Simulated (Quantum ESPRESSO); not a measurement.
# Run report: ZnGeAs₂, band-structure run (part 1 of 3)

ZnGeAs₂ (I-42d, 8 atoms in the cell), computed with Kohn-Sham DFT of a periodic cell, LDA, GBRV 1.5 LDA, no spin polarisation (Quantum ESPRESSO 7.5).

The structure derives from an entry of the Crystallography Open Database.

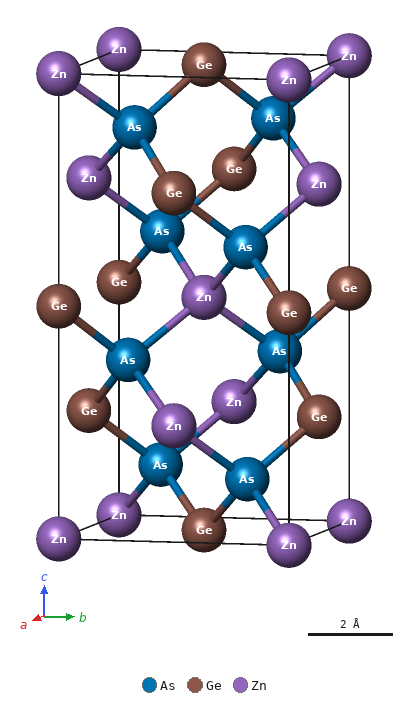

The structure (ball-and-stick view of the cell 2 times as large as that of the calculation, set on its symmetry axes, seen slightly off an axis). An atom can appear more than once, as a periodic image.

Input:
```
&CONTROL
  calculation = 'scf'
  prefix = 'pwscf'
  outdir = './tmp'
  pseudo_dir = './pseudo'
  tprnfor = .true.
  tstress = .true.
  disk_io = 'low'
/
&SYSTEM
  ibrav = 0
  celldm(1) = 8
  nat = 8
  ntyp = 3
  ecutwfc = 56
  ecutrho = 448
  nbnd = 57
  occupations = 'smearing'
  smearing = 'fd'
  degauss = 0.00367493
/
&ELECTRONS
  conv_thr = 1.6d-09
  electron_maxstep = 120
  mixing_beta = 0.5
/
ATOMIC_SPECIES
As    74.9216 as_lda_v1.uspp.F.UPF
Ge    72.6300 ge_lda_v1.4.uspp.F.UPF
Zn    65.3800 zn_lda_v1.uspp.F.UPF
CELL_PARAMETERS alat
 -0.6696716954143   0.6696716954143   1.3169028930986
  0.6696716954143  -0.6696716954143   1.3169028930986
  0.6696716954143   0.6696716954143  -1.3169028930986
ATOMIC_POSITIONS crystal
As     0.1390000000    0.6250000000    0.0140000000
As     0.8750000000    0.8610000000    0.4860000000
As     0.6110000000    0.1250000000    0.9860000000
As     0.3750000000    0.3890000000    0.5140000000
Ge     0.2500000000    0.7500000000    0.5000000000
Ge     0.5000000000    0.5000000000    0.0000000000
Zn     0.7500000000    0.2500000000    0.5000000000
Zn     0.0000000000    0.0000000000    0.0000000000
K_POINTS automatic
7 7 7 0 0 0
```

File bands.in:
```
&CONTROL
  calculation = 'bands'
  prefix = 'pwscf'
  outdir = './tmp'
  pseudo_dir = './pseudo'
  disk_io = 'low'
  verbosity = 'high'
/
&SYSTEM
  ibrav = 0
  celldm(1) = 8
  nat = 8
  ntyp = 3
  ecutwfc = 56
  ecutrho = 448
  nbnd = 57
  occupations = 'smearing'
  smearing = 'fd'
  degauss = 0.00367493
/
&ELECTRONS
  conv_thr = 1d-08
  electron_maxstep = 120
  mixing_beta = 0.5
  diago_full_acc = .true.
  startingwfc = 'random'
/
ATOMIC_SPECIES
As    74.9216 as_lda_v1.uspp.F.UPF
Ge    72.6300 ge_lda_v1.4.uspp.F.UPF
Zn    65.3800 zn_lda_v1.uspp.F.UPF
CELL_PARAMETERS alat
 -0.6696716954143   0.6696716954143   1.3169028930986
  0.6696716954143  -0.6696716954143   1.3169028930986
  0.6696716954143   0.6696716954143  -1.3169028930986
ATOMIC_POSITIONS crystal
As     0.1390000000    0.6250000000    0.0140000000
As     0.8750000000    0.8610000000    0.4860000000
As     0.6110000000    0.1250000000    0.9860000000
As     0.3750000000    0.3890000000    0.5140000000
Ge     0.2500000000    0.7500000000    0.5000000000
Ge     0.5000000000    0.5000000000    0.0000000000
Zn     0.7500000000    0.2500000000    0.5000000000
Zn     0.0000000000    0.0000000000    0.0000000000
K_POINTS crystal
60
 0.0000000000  0.0000000000  0.0000000000 1
 0.0625000000 -0.0625000000  0.0000000000 1
 0.1250000000 -0.1250000000  0.0000000000 1
 0.1875000000 -0.1875000000  0.0000000000 1
 0.2500000000 -0.2500000000  0.0000000000 1
 0.3125000000 -0.3125000000  0.0000000000 1
 0.3750000000 -0.3750000000  0.0000000000 1
 0.4375000000 -0.4375000000  0.0000000000 1
 0.5000000000 -0.5000000000  0.0000000000 1
 0.5000000000 -0.5000000000  0.1292963864 1
 0.4536620483 -0.4536620483  0.1756343381 1
 0.4073240966 -0.4073240966  0.2219722898 1
 0.3609861449 -0.3609861449  0.2683102415 1
 0.3146481932 -0.3146481932  0.3146481932 1
 0.2753171691 -0.2753171691  0.2753171691 1
 0.2359861449 -0.2359861449  0.2359861449 1
 0.1966551208 -0.1966551208  0.1966551208 1
 0.1573240966 -0.1573240966  0.1573240966 1
 0.1179930725 -0.1179930725  0.1179930725 1
 0.0786620483 -0.0786620483  0.0786620483 1
 0.0393310242 -0.0393310242  0.0393310242 1
 0.0000000000  0.0000000000  0.0000000000 1
 0.0833333333  0.0833333333 -0.0833333333 1
 0.1666666667  0.1666666667 -0.1666666667 1
 0.2500000000  0.2500000000 -0.2500000000 1
 0.3333333333  0.3333333333 -0.3333333333 1
 0.4166666667  0.4166666667 -0.4166666667 1
 0.5000000000  0.5000000000 -0.5000000000 1
 0.5463379517  0.4536620483 -0.4536620483 1
 0.5926759034  0.4073240966 -0.4073240966 1
 0.6390138551  0.3609861449 -0.3609861449 1
 0.6853518068  0.3146481932 -0.3146481932 1
 0.6235678712  0.2097654621 -0.2097654621 1
 0.5617839356  0.1048827311 -0.1048827311 1
 0.5000000000  0.0000000000  0.0000000000 1
 0.5357142857 -0.0357142857 -0.0357142857 1
 0.5714285714 -0.0714285714 -0.0714285714 1
 0.6071428571 -0.1071428571 -0.1071428571 1
 0.6428571429 -0.1428571429 -0.1428571429 1
 0.6785714286 -0.1785714286 -0.1785714286 1
 0.7142857143 -0.2142857143 -0.2142857143 1
 0.7500000000 -0.2500000000 -0.2500000000 1
 0.7801759034 -0.1551759034 -0.3125000000 1
 0.8103518068 -0.0603518068 -0.3750000000 1
 0.8405277102  0.0344722898 -0.4375000000 1
 0.8707036136  0.1292963864 -0.5000000000 1
 0.8295143232  0.1704856768 -0.5000000000 1
 0.7883250328  0.2116749672 -0.5000000000 1
 0.7471357424  0.2528642576 -0.5000000000 1
 0.7059464520  0.2940535480 -0.5000000000 1
 0.6647571616  0.3352428384 -0.5000000000 1
 0.6235678712  0.3764321288 -0.5000000000 1
 0.5823785808  0.4176214192 -0.5000000000 1
 0.5411892904  0.4588107096 -0.5000000000 1
 0.5000000000  0.5000000000 -0.5000000000 1
 0.5000000000 -0.5000000000  0.0000000000 1
 0.5625000000 -0.4375000000 -0.0625000000 1
 0.6250000000 -0.3750000000 -0.1250000000 1
 0.6875000000 -0.3125000000 -0.1875000000 1
 0.7500000000 -0.2500000000 -0.2500000000 1
```

Launched with:
```bash
OMP_NUM_THREADS=1 mpirun -n 2 pw.x -nk 2 -in pw.in > pw.out
OMP_NUM_THREADS=1 mpirun -n 2 pw.x -nk 2 -in bands.in > bands.out
```

Log:
```
This program is part of the open-source Quantum ESPRESSO suite
     for quantum simulation of materials; please cite
         "P. Giannozzi et al., J. Phys.:Condens. Matter 21 395502 (2009);
         "P. Giannozzi et al., J. Phys.:Condens. Matter 29 465901 (2017);
         "P. Giannozzi et al., J. Chem. Phys. 152 154105 (2020);
          URL
     in publications or presentations arising from this work. More details at

     Message from routine setup:
     using ibrav=0 with symmetry is DISCOURAGED, use correct ibrav instead

     K-points division:     npool     =       2
     Subspace diagonalization in iterative solution of the eigenvalue problem:
     a serial algorithm will be used

     G-vector sticks info
     --------------------
     sticks:   dense  smooth     PW     G-vecs:    dense   smooth      PW
     Sum        5689    2835    813               193635    68579   10575

     Using Slab Decomposition

     bravais-lattice index     =            0
     lattice parameter (alat)  =       8.0000  a.u.
     unit-cell volume          =    1209.5048 (a.u.)^3
     number of atoms/cell      =            8
     number of atomic types    =            3
     number of electrons       =        88.00
     number of Kohn-Sham states=           57
     kinetic-energy cutoff     =      56.0000  Ry
     charge density cutoff     =     448.0000  Ry
     scf convergence threshold =      1.6E-09
     mixing beta               =       0.5000
     number of iterations used =            8  plain     mixing
     Exchange-correlation= SLA  PZ   NOGX NOGC
                           (   1   1   0   0   0   0   0)

     celldm(1)=   8.000000  celldm(2)=   0.000000  celldm(3)=   0.000000
     celldm(4)=   0.000000  celldm(5)=   0.000000  celldm(6)=   0.000000

     crystal axes: (cart. coord. in units of alat)
               a(1) = (  -0.669672   0.669672   1.316903 )
               a(2) = (   0.669672  -0.669672   1.316903 )
               a(3) = (   0.669672   0.669672  -1.316903 )

     reciprocal axes: (cart. coord. in units 2 pi/alat)
               b(1) = (  0.000000  0.746635  0.379679 )
               b(2) = (  0.746635  0.000000  0.379679 )
               b(3) = (  0.746635  0.746635  0.000000 )

     PseudoPot. # 1 for As read from file:
     as_lda_v1.uspp.F.UPF
     Pseudo is Ultrasoft + core correction, Zval =  5.0
     Generated by new atomic code, or converted to UPF format
     Using radial grid of  875 points,  6 beta functions with:
                l(1) =   0
                l(2) =   0
                l(3) =   1
                l(4) =   1
                l(5) =   2
                l(6) =   2
     Q(r) pseudized with  8 coefficients,  rinner =    1.300   1.300   1.300
                                                       1.300   1.300

     PseudoPot. # 2 for Ge read from file:
     ge_lda_v1.4.uspp.F.UPF
     Pseudo is Ultrasoft + core correction, Zval = 14.0
     Generated by new atomic code, or converted to UPF format
     Using radial grid of  873 points,  6 beta functions with:
                l(1) =   0
                l(2) =   0
                l(3) =   1
                l(4) =   1
                l(5) =   2
                l(6) =   2
     Q(r) pseudized with  8 coefficients,  rinner =    1.400   1.400   1.400
                                                       1.400   1.400

     PseudoPot. # 3 for Zn read from file:
     zn_lda_v1.uspp.F.UPF
     Pseudo is Ultrasoft, Zval = 20.0
     Generated by new atomic code, or converted to UPF format
     Using radial grid of  943 points,  6 beta functions with:
                l(1) =   0
                l(2) =   0
                l(3) =   1
                l(4) =   1
                l(5) =   2
                l(6) =   2
     Q(r) pseudized with  8 coefficients,  rinner =    1.100   1.100   1.100
                                                       1.100   1.100

     atomic species   valence    mass     pseudopotential
     As                5.00    74.92160     As( 1.00)
     Ge               14.00    72.63000     Ge( 1.00)
     Zn               20.00    65.38000     Zn( 1.00)

      8 Sym. Ops. (no inversion) found ( 4 have fractional translation)

   Cartesian axes

     site n.     atom                  positions (alat units)
         1        As     tau(   1) = (   0.3348358  -0.3160850   0.9876772  )
         2        As     tau(   2) = (   0.3160850   0.3348358   1.6461286  )
         3        As     tau(   3) = (   0.3348358   0.9857567  -0.3292257  )
         4        As     tau(   4) = (   0.3535867   0.3348358   0.3292257  )
         5        Ge     tau(   5) = (   0.6696717   0.0000000   0.6584514  )
         6        Ge     tau(   6) = (   0.0000000   0.0000000   1.3169029  )
         7        Zn     tau(   7) = (   0.0000000   0.6696717   0.6584514  )
         8        Zn     tau(   8) = (   0.0000000   0.0000000   0.0000000  )

     number of k points=    40  Fermi-Dirac smearing, width (Ry)=  0.0037
                       cart. coord. in units 2pi/alat
        k(    1) = (   0.0000000   0.0000000   0.0000000), wk =   0.0058309
        k(    2) = (   0.1066621   0.1066621   0.0000000), wk =   0.0233236
        k(    3) = (   0.2133241   0.2133241   0.0000000), wk =   0.0233236
        k(    4) = (   0.3199862   0.3199862   0.0000000), wk =   0.0233236
        k(    5) = (   0.1066621   0.0000000   0.0542398), wk =   0.0466472
        k(    6) = (   0.2133241   0.1066621   0.0542398), wk =   0.0932945
        k(    7) = (   0.3199862   0.2133241   0.0542398), wk =   0.0932945
        k(    8) = (   0.4266483   0.3199862   0.0542398), wk =   0.0466472
        k(    9) = (   0.2133241   0.0000000   0.1084796), wk =   0.0466472
        k(   10) = (   0.3199862   0.1066621   0.1084796), wk =   0.0932945
        k(   11) = (   0.4266483   0.2133241   0.1084796), wk =   0.0932945
        k(   12) = (   0.1066621  -0.1066621   0.1084796), wk =   0.0466472
        k(   13) = (   0.3199862   0.0000000   0.1627194), wk =   0.0466472
        k(   14) = (   0.4266483   0.1066621   0.1627194), wk =   0.0932945
        k(   15) = (   0.5333104   0.2133241   0.1627194), wk =   0.0466472
        k(   16) = (   0.1066621  -0.2133241   0.1627194), wk =   0.0932945
        k(   17) = (   0.2133241   0.2133241   0.1084796), wk =   0.0466472
        k(   18) = (   0.3199862   0.3199862   0.1084796), wk =   0.0466472
        k(   19) = (  -0.0000000  -0.0000000   0.1084796), wk =   0.0116618
        k(   20) = (   0.3199862   0.2133241   0.1627194), wk =   0.0932945
        k(   21) = (   0.4266483   0.3199862   0.1627194), wk =   0.0466472
        k(   22) = (   0.0000000  -0.1066621   0.1627194), wk =   0.0466472
        k(   23) = (  -0.0000000  -0.2133241   0.2169593), wk =   0.0466472
        k(   24) = (   0.1066621  -0.1066621   0.2169593), wk =   0.0466472
        k(   25) = (  -0.0000000   0.4266483  -0.1084796), wk =   0.0466472
        k(   26) = (  -0.6399724  -0.2133241  -0.1084796), wk =   0.0932945
        k(   27) = (  -0.0000000   0.3199862  -0.0542398), wk =   0.0466472
        k(   28) = (   0.1066621   0.4266483  -0.0542398), wk =   0.0932945
        k(   29) = (  -0.5333104  -0.2133241  -0.0542398), wk =   0.0466472
        k(   30) = (  -0.0000000   0.2133241  -0.0000000), wk =   0.0233236
        k(   31) = (   0.1066621   0.3199862  -0.0000000), wk =   0.0466472
        k(   32) = (   0.2133241   0.4266483  -0.0000000), wk =   0.0466472
        k(   33) = (   0.0000000   0.0000000   0.2169593), wk =   0.0116618
        k(   34) = (  -0.0000000  -0.1066621   0.2711991), wk =   0.0466472
        k(   35) = (  -0.0000000   0.5333104  -0.0542398), wk =   0.0466472
        k(   36) = (  -0.6399724  -0.1066621  -0.0542398), wk =   0.0466472
        k(   37) = (  -0.0000000   0.4266483  -0.0000000), wk =   0.0233236
        k(   38) = (   0.1066621   0.5333104  -0.0000000), wk =   0.0466472
        k(   39) = (  -0.0000000  -0.0000000   0.3254389), wk =   0.0116618
        k(   40) = (  -0.0000000   0.6399724  -0.0000000), wk =   0.0233236

     Dense  grid:   193635 G-vectors     FFT dimensions: (  96,  96,  90)

     Smooth grid:    68579 G-vectors     FFT dimensions: (  64,  64,  64)

     Initial potential from superposition of free atoms

     starting charge      87.9975, renormalised to      88.0000
     Starting wfcs are   60 randomized atomic wfcs

     Self-consistent Calculation

     iteration #  1     ecut=    56.00 Ry     beta= 0.50
     Davidson diagonalization with overlap
     ethr =  1.00E-02,  avg # of iterations =  4.5

     Threshold (ethr) on eigenvalues was too large:
     Diagonalizing with lowered threshold

     Davidson diagonalization with overlap
     ethr =  2.51E-04,  avg # of iterations =  3.7

     total energy              =   -1507.88712715 Ry
     estimated scf accuracy    <       0.22370625 Ry

     iteration #  2     ecut=    56.00 Ry     beta= 0.50
     Davidson diagonalization with overlap
     ethr =  2.54E-04,  avg # of iterations =  2.5

     total energy              =   -1507.92643840 Ry
     estimated scf accuracy    <       0.07646856 Ry

     iteration #  3     ecut=    56.00 Ry     beta= 0.50
     Davidson diagonalization with overlap
     ethr =  8.69E-05,  avg # of iterations =  3.1

     total energy              =   -1507.93936234 Ry
     estimated scf accuracy    <       0.00791601 Ry

     iteration #  4     ecut=    56.00 Ry     beta= 0.50
     Davidson diagonalization with overlap
     ethr =  9.00E-06,  avg # of iterations =  7.5

     total energy              =   -1507.93975113 Ry
     estimated scf accuracy    <       0.00066984 Ry

     iteration #  5     ecut=    56.00 Ry     beta= 0.50
     Davidson diagonalization with overlap
     ethr =  7.61E-07,  avg # of iterations =  3.3

     total energy              =   -1507.93986139 Ry
     estimated scf accuracy    <       0.00002905 Ry

     iteration #  6     ecut=    56.00 Ry     beta= 0.50
     Davidson diagonalization with overlap
     ethr =  3.30E-08,  avg # of iterations =  4.5

     total energy              =   -1507.93987812 Ry
     estimated scf accuracy    <       0.00000243 Ry

     iteration #  7     ecut=    56.00 Ry     beta= 0.50
     Davidson diagonalization with overlap
     ethr =  2.76E-09,  avg # of iterations =  4.9
```

Time and hardware: the LDA band structure behind this (8 atoms in its input) took 12 min on 2 MPI ranks of Intel Xeon 6975P-C (Granite Rapids). The host was shared with other jobs.
